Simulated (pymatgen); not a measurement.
# Simulated X-ray powder pattern of MoS₂

MoS₂ is trigonal, space group R3m (No. 160). This is a computed pattern, not a measured one: kinematic X-ray intensities for Cu Kα₁ radiation (1.5406 Å) from 5° to 45°, with the atoms at rest and neutral spherical atoms. Lines under 1 % of the strongest are left out.

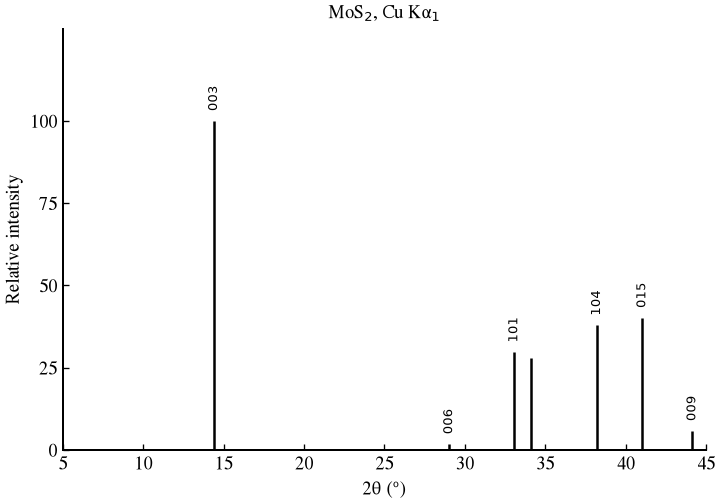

## Questions

1. What d belongs to the highest line, at 2θ = 14.39°?
2. Where would the line at 41.03° stand with Mo Kα radiation (0.71073 Å)?

## Answers

1. d = λ / (2 sin θ) = 1.5406 / (2 × sin 7.195°) = 6.150 Å; the planes are (003).
2. The spacing stays at 2.198 Å, so sin θ = 0.71073 / (2 × 2.198) = 0.1617 and 2θ = 18.6°.

Cost of the run (pymatgen, X-ray powder pattern, MoS2): 1.2 s of wall time on 1 thread of Arm Neoverse V2, shared host.
